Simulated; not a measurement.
# SnBr2 (model structure): convergence and level of theory in optics, part 2 of 2

How far do the settings move the optical read-outs of SnBr2 (model structure)? The structure is a model built here, which may or may not match a known phase.

DFT, PBE, plane-wave PAW, default files, scalar-relativistic, independent-particle optical response without local fields.

So far. Step 4 (Coarser mesh, 6×6×1): The static polarisability hardly moves (2.606 to 2.605 Å), the least direct gap stays at 2.71 eV, the onset stays at 2.91 eV and the strongest peak stays at 4.50 eV, in 49 % of the base run's time. Step 7 (Functional PBEsol): The static polarisability goes from 2.61 to 2.68 Å, the least direct gap goes from 2.71 to 2.63 eV, the onset goes from 2.91 to 2.84 eV and the strongest peak goes from 4.50 to 4.43 eV, at about the same cost.

**8. Open boundary along the normal**

Images of the sheet along the normal can still act on each other, so their distance or their coupling is changed.

This step: DFT, PBE, plane-wave PAW, default files, scalar-relativistic, independent-particle optical response without local fields.

input.yaml

```yaml
crystal:
  lattice:
    - [4.3752771818, 3.7e-09, 0.0]
    - [-2.187638594, 3.7891011862, 0.0]
    - [0.0, 0.0, 18.35]
  atoms:
    - { symbol: Sn, position: [0.3333333333, 0.6666666667, 0.5] }
    - { symbol: Br, position: [0.0, 0.0, 0.591221346] }
    - { symbol: Br, position: [0.6666666667, 0.3333333333, 0.408778654] }
  periodic: [true, true, false]
kpoints:
  mp_grid: { grid: [7, 7, 1] }
scf:
  occupations: { method: fixed }
hamiltonian:
  xc: pbe
  pseudopotentials: { kind: paw }
output:
  optics:
    e_range: [0, 15]
    de: 0.05
    sigma: 0.1
    nscf_kmesh: { grid: [12, 12, 1] }
    bands: { spectra_wanted_up_to: 15 }
```

Started as:

```
> dft run input.yaml --threads 4 --pin off --max-ram 8192MiB --backend cpu --events-out ev --progress --plain --runs-dir out
```

Numbers of over 12 decimals in the logs are rounded to 6 here.

The log of the run:

```text
[...]
Crystal: 3 atoms, lattice volume = 505.568 Å³
Basis set: ecut = 420 eV, 9971 PW (Γ)
Bands: 18, of which v1, the nominal top of the filled ones, is band 14 counted from 1 (13 counted from 0)
[...]
k-points: 8 of 49
[...]
SCF 1 converged in 9 iterations: F = -11592.914496 eV  dr2 = 1.09e-12
[...]
SCF converged after 9 iterations
Free energy (F): -11592.914496 eV
[...]
Fermi energy:    -6.542973 eV
[...]
(head of the table of spectra)
# eps_inf(xx yy zz) = 2.073629 2.073629 1.919205
# eps_inf_bands = all
# eps_inf_summed_bands(xx yy zz) = 2.060635 2.060635 1.906174
# eps_inf_completed(xx yy zz) = 2.073629 2.073629 1.919205
# k_sum = mesh_cells
# eps2_relative_error = 0.0011
# eps_inf_relative_error = 0.0039
# f_sum_n_eff(xx yy zz) = 19.071213 19.071213 19.054930 of n_electrons = 28.000000
# f_sum_n_eff_momentum_only(xx yy zz) = 17.308419 17.308419 17.330223
# n_bands = 89
# n_bands_set_by = photon_energy
# valid_up_to_ev = 20.729098
# evaluated_top_ev = 44.050000
# all_electron_strengths = true
# band_completion = completed
# lanczos_steps = 8
# wanted_up_to_ev = 15.000000
# change_inside_cells = 0.0018 (estimated)
```

Run time: 25 s. Hardware: 4 threads of Intel Xeon 6975P-C (Granite Rapids), shared host; peak memory 1.6 GiB.

Numbers from this step:

| Property | Result |
| --- | --- |
| static polarisability along x | 2.605 Å |
| onset (0.5 % absorbance, or the direct gap if higher) | 2.909 eV |
| strongest absorbance peak | 4.498 eV |
| peak absorbance | 21.41 % |
| least direct gap on the mesh | 2.711 eV |
| bands summed | 89 |
| spectra valid up to | 20.73 eV |
| electrons in the f-sum | 19.07 |

The runs together. Table of absorbance of the free sheet by photon energy; read off at these points:

| photon energy (eV) | base run (%) | open boundary along the normal (%) |
| --- | --- | --- |
| 2.50 | 0 | 0 |
| 3.00 | 1.35 | 1.35 |
| 3.50 | 4.17 | 4.17 |
| 4.00 | 15.2 | 15.2 |
| 4.50 | 21.4 | 21.4 |
| 5.00 | 10.4 | 10.4 |
| 5.50 | 12.1 | 12.1 |
| 5.60 | 12.6 | 12.6 |
| 6.00 | 8.72 | 8.72 |
| 6.50 | 1.58 | 1.58 |
| 6.85 | 4.66 | 4.63 |
| 7.00 | 4.11 | 4.10 |
| 7.50 | 2.35 | 2.27 |
| 8.00 | 3.83 | 3.81 |
| 8.50 | 6.33 | 5.50 |
| 8.70 | 12.3 | 12.3 |
| 9.00 | 11.4 | 11.3 |
| 9.50 | 10.3 | 10.8 |
| 10.00 | 7.45 | 8.17 |
| 10.50 | 6.27 | 6.09 |
| 11.00 | 5.22 | 5.54 |
| 11.50 | 5.80 | 5.05 |
| 12.00 | 5.66 | 5.32 |
| 12.50 | 4.58 | 4.75 |
| 13.00 | 4.86 | 4.35 |
| 13.50 | 5.27 | 4.71 |
| 14.00 | 4.09 | 4.50 |
| 14.50 | 3.20 | 3.48 |
| 15.00 | 3.83 | 3.69 |

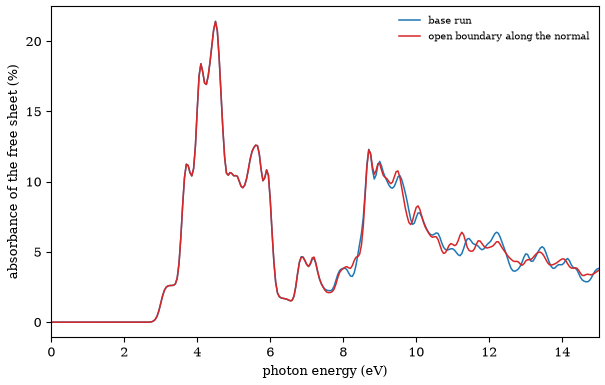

Absorbance of the free sheet against photon energy.

The static polarisability stays at 2.61 Å, the least direct gap stays at 2.71 eV, the onset stays at 2.91 eV and the strongest peak stays at 4.50 eV, at 2.2 times the base run's time.

**9. Runs side by side**

Missteps, static runs and runs along another axis are left out of this table.

Times are for 4 threads of Intel Xeon 6975P-C (Granite Rapids), shared host. Results by setting:

| no. | run | static polarisability along x (Å) | least direct gap on the mesh (eV) | onset (0.5 % absorbance, or the direct gap if higher) (eV) | strongest absorbance peak (eV) | time | memory (GiB) |
| --- | --- | --- | --- | --- | --- | --- | --- |
| 1 | spectrum | 2.606 | 2.711 | 2.909 | 4.498 | 12 s | 1.3 |
| 2 | coarser mesh, 6×6×1 | 2.605 | 2.711 | 2.909 | 4.498 | 5.8 s | 0.96 |
| 3 | functional PBEsol | 2.675 | 2.627 | 2.843 | 4.434 | 13 s | 1.3 |
| 4 | open boundary along the normal | 2.605 | 2.711 | 2.909 | 4.498 | 25 s | 1.6 |

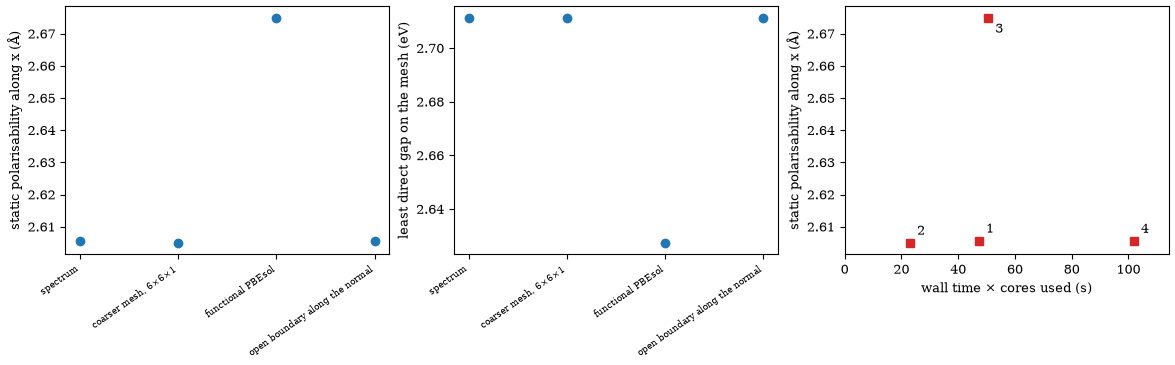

The series as plots; the last panel sets the first result against cost, with the runs numbered as in the table.

**10. Summary of results**

```
static polarisability along x                         : 2.61 Å
onset (0.5 % absorbance, or the direct gap if higher) : 2.91 eV
strongest absorbance peak                             : 4.50 eV
peak absorbance                                       : 21.4 %
```

**Reading.** The static polarisability, missteps apart, moves most in “functional PBEsol” (+3 %). It changes by under 1 % in “coarser mesh, 6×6×1” and “open boundary along the normal”. In the base run the highest peak of the absorbance is 21.4 % of normally incident light, at 4.50 eV (E ∥ x, up to 15 eV). Across the runs of step 9 the static polarisability along x runs from 2.60 Å (coarser mesh, 6×6×1) to 2.68 Å (functional PBEsol), while the wall time spans a factor of 4.4. Excitons and phonon-assisted transitions are missing, and so are local fields; PBE gaps are as a rule too small, which pulls the onset down and the polarisability up. In the base run ε includes the program's bounded estimate of what the bands above those summed add. Spin-orbit coupling is left out although heavy atoms are present. In the base run the cell is 18.4 Å high, and the in-plane polarisability is (ε − 1) times that height over 4π; a run in another cell uses its own height.

[Logs are printed without paths, hosts, clocks, repeated set-up lines and the standing remarks that a program may print on its own settings, such as how far it seeks lower states.]

[Hosts, paths, dates, database ids (printed as entryN), source tags and the programs' standing remarks are cut or masked in the printed files.]
